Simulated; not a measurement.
# Magnetic order in a calculation of GdTlTe₂

GdTlTe₂, trigonal, space group R3̄m (No. 166). Collinear spins, PBEsol+U. Arrows show the moments; their direction in space is only a way to draw them. Other atoms are drawn small. Thin lines mark a cell that repeats in the calculation.

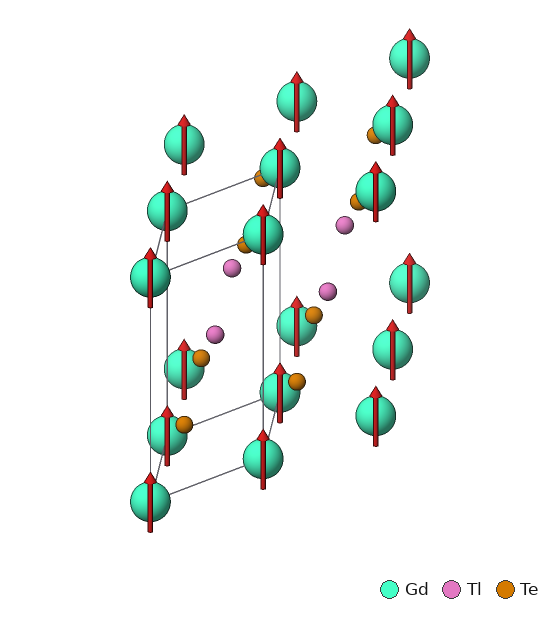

The Gd atoms carry 7.05 μB each, as the program attributes them to the atoms. The cell that ran holds one such atom, so the moments of all Gd atoms are parallel by construction. One run doesn't tell whether another order has a lower energy.

Measured cost: 26 s on 2 threads of Arm Neoverse V2, shared host (SCF, PBEsol+U, spin-polarised, GdTlTe2, 4 atoms, k-mesh 8×8×8, cutoff 420 eV).
